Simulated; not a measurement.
# GaNH3S (doublet): relaxing a cheap start

Where does this start of GaNH3S (doublet) end when it is relaxed?

Computed with an electronic-structure code, Gaussian basis. Level: UKS PBE0/def2-SVP.

## 1. The starting structure

6 atoms, charge 0, spin multiplicity 2.

Atoms are counted from 1 here; the program's logs count them from 0.

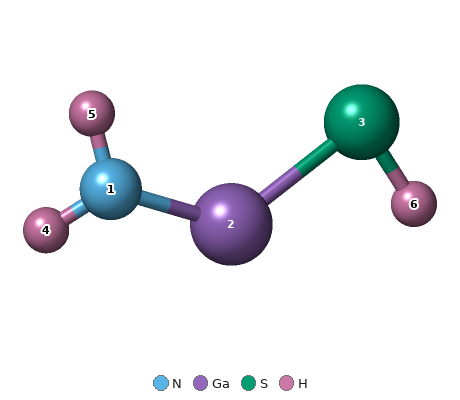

Start geometry, drawn with nitrogen blue, gallium purple, sulfur teal, hydrogen pink; atoms are numbered from 1 in the order of the file.

Coordinates:

```xyz
6
GaH3NS
N     1.59422    0.11485    0.53018
Ga   -0.17757    0.12476    0.01241
S    -1.70897    1.63161    0.52049
H     2.08416   -0.77014    0.60199
H     1.86949    0.70193    1.30817
H    -2.55173    1.01313   -0.29894
```

The start is a generated structure. Sticks and bond lists go by distance. No spin-orbit coupling is included. 

## 2. Relaxation

The input, in.yaml:

```yaml
crystal:
  periodic: [false, false, false]
  atoms:
    - {symbol: N, position_ang: [1.594220, 0.114850, 0.530180]}
    - {symbol: Ga, position_ang: [-0.177570, 0.124760, 0.012410]}
    - {symbol: S, position_ang: [-1.708970, 1.631610, 0.520490]}
    - {symbol: H, position_ang: [2.084160, -0.770140, 0.601990]}
    - {symbol: H, position_ang: [1.869490, 0.701930, 1.308170]}
    - {symbol: H, position_ang: [-2.551730, 1.013130, -0.298940]}
basis:
  gaussian: {orbitals: def2-SVP}
magnetization: {spin_polarized: true, initial_magnetization: 1}
hamiltonian: {xc: pbe0}
relax: {f_tol: 0.01, max_steps: 150}
```

Command:

```bash
$ dft run in.yaml --threads 1 --pin off --events-out ev --progress --plain --max-ram 16896MiB --backend cuda --devices 0, --max-vram 18GiB
```

The log of the run:

```text
Functional definition: PBE0
  name "PBE0"
  cite "Adamo & Barone, J. Chem. Phys. 110, 6158 (1999) doi:10.1063/1.478522"
  cite "Perdew, Burke & Ernzerhof, Phys. Rev. Lett. 77, 3865 (1996) doi:10.1103/PhysRevLett.77.3865"
  parent pbe
  parameter a = 0.25
  parameter kappa = 0.804
  parameter beta = 0.06672455060314922
  exchange = (1 - a)*pbe_x(kappa = kappa, mu = beta*pi^2/3) + a*exact_x
  correlation = pbe_c(beta = beta)
828 factors; integrals over basis functions are off by at most 2.6e-4 eV
mean field evaluation 1: about -64722.3600 eV, gradient 4.0e1 eV
mean field evaluation 2: about -64691.7248 eV, gradient 7.7e1 eV
mean field evaluation 4: about -64728.9537 eV, gradient 5.3e0 eV
mean field evaluation 8: about -64729.1141 eV, gradient 5.1e-1 eV
mean field evaluation 16: about -64729.1153 eV, gradient 4.0e-4 eV
mean field -64729.11527529 eV, -2378.7511113969 hartree, gradient 3.3e-5 eV, S^2 0.752789; 0 other end points of the search recorded, 0 dependent functions left out
the calculation of the forces begins
reference -64729.11530166 eV, -2378.7511123658 hartree; 29, 28 occupied and 50, 51 virtual orbitals, 828 factors
relax step   1: F+E_penalty+E_count = -64729.11527529 eV  Δ(F+E_penalty+E_count) = +0.000e0 eV  max|allowed force component| = 6.989e-1 eV/Å  Δτ_max = 0.0000 Å  (31 SCF iters, accepted)
these checks for a lower state are left out or cut short: starts, cluster_reference, orbital_swaps, neighbouring_geometries, increment
828 factors; integrals over basis functions are off by at most 2.4e-4 eV
mean field -64729.17119765 eV, -2378.7531665056 hartree, gradient 1.7e-5 eV, S^2 0.753008; 0 other end points of the search recorded, 0 dependent functions left out
the calculation of the forces begins
reference -64729.17122358 eV, -2378.7531674587 hartree; 29, 28 occupied and 50, 51 virtual orbitals, 828 factors
relax step   2: F+E_penalty+E_count = -64729.17119765 eV  Δ(F+E_penalty+E_count) = -5.592e-2 eV  max|allowed force component| = 6.298e-1 eV/Å  Δτ_max = 0.1858 Å  (33 SCF iters, accepted)
these checks for a lower state are left out or cut short: starts, cluster_reference, orbital_swaps, neighbouring_geometries, increment
828 factors; integrals over basis functions are off by at most 2.2e-4 eV
mean field evaluation 32: about -64729.1409 eV, gradient 2.2e-3 eV
mean field -64729.14091465 eV, -2378.7520536258 hartree, gradient 9.5e-6 eV, S^2 0.752986; 0 other end points of the search recorded, 0 dependent functions left out
the calculation of the forces begins
reference -64729.14093969 eV, -2378.7520545462 hartree; 29, 28 occupied and 50, 51 virtual orbitals, 828 factors
relax step   3: F+E_penalty+E_count = -64729.14091465 eV  Δ(F+E_penalty+E_count) = +3.028e-2 eV  max|allowed force component| = 6.580e-1 eV/Å  Δτ_max = 0.1913 Å  (34 SCF iters, rejected (line search))
these checks for a lower state are left out or cut short: starts, cluster_reference, orbital_swaps, neighbouring_geometries, increment
828 factors; integrals over basis functions are off by at most 2.4e-4 eV
mean field -64729.19720958 eV, -2378.7541224262 hartree, gradient 2.3e-5 eV, S^2 0.752979; 0 other end points of the search recorded, 0 dependent functions left out
the calculation of the forces begins
reference -64729.19723522 eV, -2378.7541233686 hartree; 29, 28 occupied and 50, 51 virtual orbitals, 828 factors
relax step   4: F+E_penalty+E_count = -64729.19720958 eV  Δ(F+E_penalty+E_count) = -2.601e-2 eV  max|allowed force component| = 1.709e-1 eV/Å  Δτ_max = 0.0754 Å  (33 SCF iters, accepted)
these checks for a lower state are left out or cut short: starts, cluster_reference, orbital_swaps, neighbouring_geometries, increment
828 factors; integrals over basis functions are off by at most 2.4e-4 eV
mean field -64729.19201377 eV, -2378.7539314838 hartree, gradient 1.7e-5 eV, S^2 0.753051; 0 other end points of the search recorded, 0 dependent functions left out
the calculation of the forces begins
reference -64729.19203932 eV, -2378.7539324227 hartree; 29, 28 occupied and 50, 51 virtual orbitals, 828 factors
relax step   5: F+E_penalty+E_count = -64729.19201377 eV  Δ(F+E_penalty+E_count) = +5.196e-3 eV  max|allowed force component| = 9.755e-1 eV/Å  Δτ_max = 0.1000 Å  (32 SCF iters, rejected (line search))
these checks for a lower state are left out or cut short: starts, cluster_reference, orbital_swaps, neighbouring_geometries, increment
828 factors; integrals over basis functions are off by at most 2.4e-4 eV
mean field -64729.19930169 eV, -2378.7541993101 hartree, gradient 2.1e-5 eV, S^2 0.753006; 0 other end points of the search recorded, 0 dependent functions left out
the calculation of the forces begins
reference -64729.19932717 eV, -2378.7542002464 hartree; 29, 28 occupied and 50, 51 virtual orbitals, 828 factors
relax step   6: F+E_penalty+E_count = -64729.19930169 eV  Δ(F+E_penalty+E_count) = -2.092e-3 eV  max|allowed force component| = 3.571e-1 eV/Å  Δτ_max = 0.0374 Å  (32 SCF iters, accepted)
these checks for a lower state are left out or cut short: starts, cluster_reference, orbital_swaps, neighbouring_geometries, increment
828 factors; integrals over basis functions are off by at most 2.4e-4 eV
mean field -64729.20440876 eV, -2378.7543869914 hartree, gradient 8.1e-5 eV, S^2 0.753055; 0 other end points of the search recorded, 0 dependent functions left out
the calculation of the forces begins
reference -64729.20443423 eV, -2378.7543879273 hartree; 29, 28 occupied and 50, 51 virtual orbitals, 828 factors
relax step   7: F+E_penalty+E_count = -64729.20440876 eV  Δ(F+E_penalty+E_count) = -5.107e-3 eV  max|allowed force component| = 2.172e-2 eV/Å  Δτ_max = 0.0324 Å  (30 SCF iters, accepted)
these checks for a lower state are left out or cut short: starts, cluster_reference, orbital_swaps, neighbouring_geometries, increment
828 factors; integrals over basis functions are off by at most 2.4e-4 eV
mean field evaluation 64: about -64729.2044 eV, gradient 1.8e-5 eV
mean field -64729.20441054 eV, -2378.7543870569 hartree, gradient 7.1e-5 eV, S^2 0.753060; 0 other end points of the search recorded, 0 dependent functions left out
the calculation of the forces begins
reference -64729.20443599 eV, -2378.7543879922 hartree; 29, 28 occupied and 50, 51 virtual orbitals, 828 factors
relax step   8: F+E_penalty+E_count = -64729.20441054 eV  Δ(F+E_penalty+E_count) = -1.781e-6 eV  max|allowed force component| = 5.266e-2 eV/Å  Δτ_max = 0.0141 Å  (30 SCF iters, accepted)
these checks for a lower state are left out or cut short: starts, cluster_reference, orbital_swaps, neighbouring_geometries, increment
828 factors; integrals over basis functions are off by at most 2.4e-4 eV
mean field -64729.20486706 eV, -2378.7544038336 hartree, gradient 8.1e-5 eV, S^2 0.753077; 0 other end points of the search recorded, 0 dependent functions left out
the calculation of the forces begins
reference -64729.20489253 eV, -2378.7544047697 hartree; 29, 28 occupied and 50, 51 virtual orbitals, 828 factors
relax step   9: F+E_penalty+E_count = -64729.20486706 eV  Δ(F+E_penalty+E_count) = -4.565e-4 eV  max|allowed force component| = 1.961e-2 eV/Å  Δτ_max = 0.0278 Å  (30 SCF iters, accepted)
these checks for a lower state are left out or cut short: starts, cluster_reference, orbital_swaps, neighbouring_geometries, increment
828 factors; integrals over basis functions are off by at most 2.4e-4 eV
mean field -64729.20496114 eV, -2378.7544072909 hartree, gradient 7.0e-5 eV, S^2 0.753093; 0 other end points of the search recorded, 0 dependent functions left out
the calculation of the forces begins
reference -64729.20498660 eV, -2378.7544082265 hartree; 29, 28 occupied and 50, 51 virtual orbitals, 828 factors
relax step  10: F+E_penalty+E_count = -64729.20496114 eV  Δ(F+E_penalty+E_count) = -9.408e-5 eV  max|allowed force component| = 5.861e-3 eV/Å  Δτ_max = 0.0117 Å  (29 SCF iters, accepted)
these checks for a lower state are left out or cut short: starts, cluster_reference, orbital_swaps, neighbouring_geometries, increment
828 factors; integrals over basis functions are off by at most 2.4e-4 eV
mean field -64729.20491936 eV, -2378.7544057556 hartree, gradient 6.9e-5 eV, S^2 0.753113; 0 other end points of the search recorded, 0 dependent functions left out
the calculation of the forces begins
reference -64729.20494483 eV, -2378.7544066915 hartree; 29, 28 occupied and 50, 51 virtual orbitals, 828 factors
relax step  11: F+E_penalty+E_count = -64729.20491936 eV  Δ(F+E_penalty+E_count) = +4.178e-5 eV  max|allowed force component| = 3.495e-2 eV/Å  Δτ_max = 0.0175 Å  (30 SCF iters, rejected (line search))
these checks for a lower state are left out or cut short: starts, cluster_reference, orbital_swaps, neighbouring_geometries, increment
828 factors; integrals over basis functions are off by at most 2.4e-4 eV
mean field -64729.20499237 eV, -2378.7544084387 hartree, gradient 1.7e-5 eV, S^2 0.753101; 0 other end points of the search recorded, 0 dependent functions left out
the calculation of the forces begins
reference -64729.20501783 eV, -2378.7544093741 hartree; 29, 28 occupied and 50, 51 virtual orbitals, 828 factors
relax step  12: F+E_penalty+E_count = -64729.20499237 eV  Δ(F+E_penalty+E_count) = -3.123e-5 eV  max|allowed force component| = 1.006e-2 eV/Å  Δτ_max = 0.0085 Å  (29 SCF iters, accepted)
these checks for a lower state are left out or cut short: starts, cluster_reference, orbital_swaps, neighbouring_geometries, increment
828 factors; integrals over basis functions are off by at most 2.3e-4 eV
mean field -64729.20461197 eV, -2378.7543944593 hartree, gradient 1.3e-5 eV, S^2 0.753120; 0 other end points of the search recorded, 0 dependent functions left out
the calculation of the forces begins
reference -64729.20463743 eV, -2378.7543953950 hartree; 29, 28 occupied and 50, 51 virtual orbitals, 828 factors
relax step  13: F+E_penalty+E_count = -64729.20461197 eV  Δ(F+E_penalty+E_count) = +3.804e-4 eV  max|allowed force component| = 1.141e-1 eV/Å  Δτ_max = 0.0076 Å  (28 SCF iters, rejected (line search))
these checks for a lower state are left out or cut short: starts, cluster_reference, orbital_swaps, neighbouring_geometries, increment
828 factors; integrals over basis functions are off by at most 2.4e-4 eV
mean field evaluation 96: about -64729.2050 eV, gradient 4.3e-4 eV
mean field -64729.20500601 eV, -2378.7544089399 hartree, gradient 7.5e-6 eV, S^2 0.753105; 0 other end points of the search recorded, 0 dependent functions left out
the calculation of the forces begins
reference -64729.20503146 eV, -2378.7544098752 hartree; 29, 28 occupied and 50, 51 virtual orbitals, 828 factors
relax step  14: F+E_penalty+E_count = -64729.20500601 eV  Δ(F+E_penalty+E_count) = -1.364e-5 eV  max|allowed force component| = 2.782e-3 eV/Å  Δτ_max = 0.0038 Å  (28 SCF iters, accepted)
828 factors; integrals over basis functions are off by at most 2.4e-4 eV
mean field -64729.20500601 eV, -2378.7544089399 hartree, gradient 7.5e-6 eV, S^2 0.753105; 1 other end points of the search recorded, 0 dependent functions left out
the calculation of the forces begins
reference -64729.20503146 eV, -2378.7544098752 hartree; 29, 28 occupied and 50, 51 virtual orbitals, 828 factors
Total energy: -64729.20503146 eV, -2378.7544098752 hartree
Atom 0 at     1.498155     0.055503     0.640798 Å, force    -0.001131     0.002410     0.002304 eV/Å
Atom 1 at    -0.180691    -0.055600    -0.060369 Å, force     0.001345     0.000701     0.000919 eV/Å
Atom 2 at    -1.570939     1.630111     0.459158 Å, force    -0.001328    -0.001627    -0.000913 eV/Å
Atom 3 at     2.202606    -0.662083     0.521852 Å, force     0.000814    -0.000617    -0.000174 eV/Å
Atom 4 at     1.770897     0.741027     1.337731 Å, force    -0.000780    -0.002093    -0.002782 eV/Å
Atom 5 at    -2.610428     1.107182    -0.224871 Å, force     0.001080     0.001226     0.000646 eV/Å
Dipole moment:     0.193338    -0.269757    -0.021876 e Å
```

Wall time 52 s (1 × NVIDIA H100 80GB HBM3 with 1 thread of AMD EPYC 7R13 (Zen 3), shared host); peak host memory 3.4 GiB.

Energy and force along the way: (the energy doesn't fall at every step)

| step | energy from step 1 (eV) | largest force component (eV/Å) |
| --- | --- | --- |
| 1 | 0.0000 | 0.6989 |
| 2 | -0.0559 | 0.6298 |
| 3 | -0.0256 | 0.6580 |
| 4 | -0.0819 | 0.1709 |
| 5 | -0.0767 | 0.9755 |
| 6 | -0.0840 | 0.3571 |
| 7 | -0.0891 | 0.0217 |
| 8 | -0.0891 | 0.0527 |
| 9 | -0.0896 | 0.0196 |
| 10 | -0.0897 | 0.0059 |
| 11 | -0.0896 | 0.0349 |
| 12 | -0.0897 | 0.0101 |
| 13 | -0.0893 | 0.1141 |
| 14 | -0.0897 | 0.0028 |

The force was under the threshold of 0.01 eV/Å already at step 10, but the program went on to step 14.

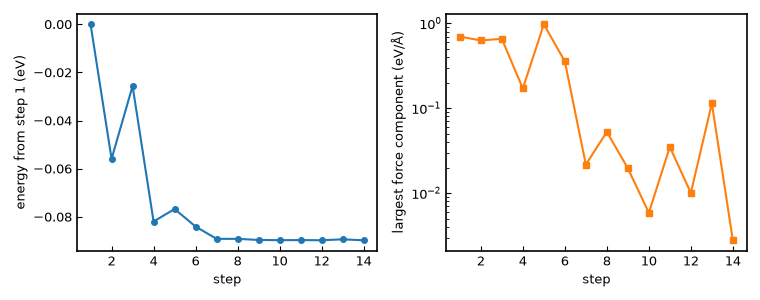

Energy and largest force along the relaxation.

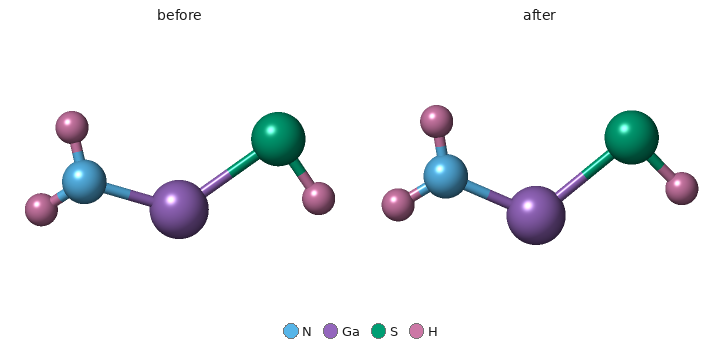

The geometry before (left) and after (right).

Bonds that changed most:

| bond | before (Å) | after (Å) | change (Å) |
| --- | --- | --- | --- |
| Ga2–S3 | 2.208 | 2.246 | +0.038 |
| N1–Ga2 | 1.846 | 1.823 | -0.023 |
| S3–H6 | 1.328 | 1.350 | +0.022 |
| N1–H5 | 1.013 | 1.015 | +0.002 |
| N1–H4 | 1.014 | 1.013 | -0.002 |

Mulliken charges at the end point, from the report:

| atom | value (e) |
| --- | --- |
| N1 | -0.42 |
| Ga2 | 0.31 |
| S3 | -0.26 |
| H4 | 0.14 |
| H5 | 0.14 |
| H6 | 0.10 |

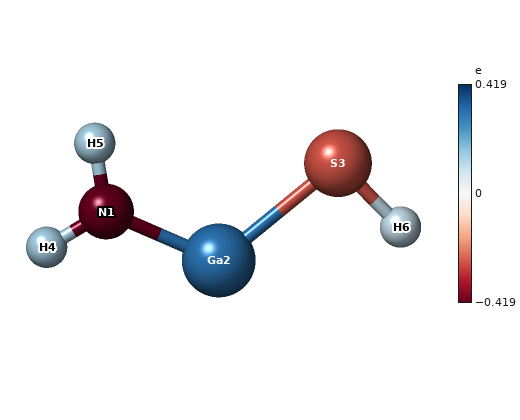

Mulliken charges at the end point, from the report, as colours on the atoms.

At the end: Bond lengths: N1–Ga2 1.823 Å, N1–H4 1.013 Å, N1–H5 1.015 Å, Ga2–S3 2.246 Å, S3–H6 1.350 Å. Angles: Ga2–N1–H4 123.5°, Ga2–N1–H5 123.6°, H4–N1–H5 111.9°, N1–Ga2–S3 115.8°, Ga2–S3–H6 93.9°.

## 3. Summary of results

| quantity | value |
| --- | --- |
| steps | 14 |
| energy gained | 0.090 eV |
| shift from the start (rms) | 0.157 Å |
| total energy | -64729.2050 eV |
| dipole moment | 1.60 D |
| ⟨S²⟩ | 0.753 |

**Reading.** The bonds of the start are those of the end. Ga2–S3 went from 2.208 to 2.246 Å. No vibrations were run, so this is a stationary point, not a proven minimum, and this spin need not be the ground state's.
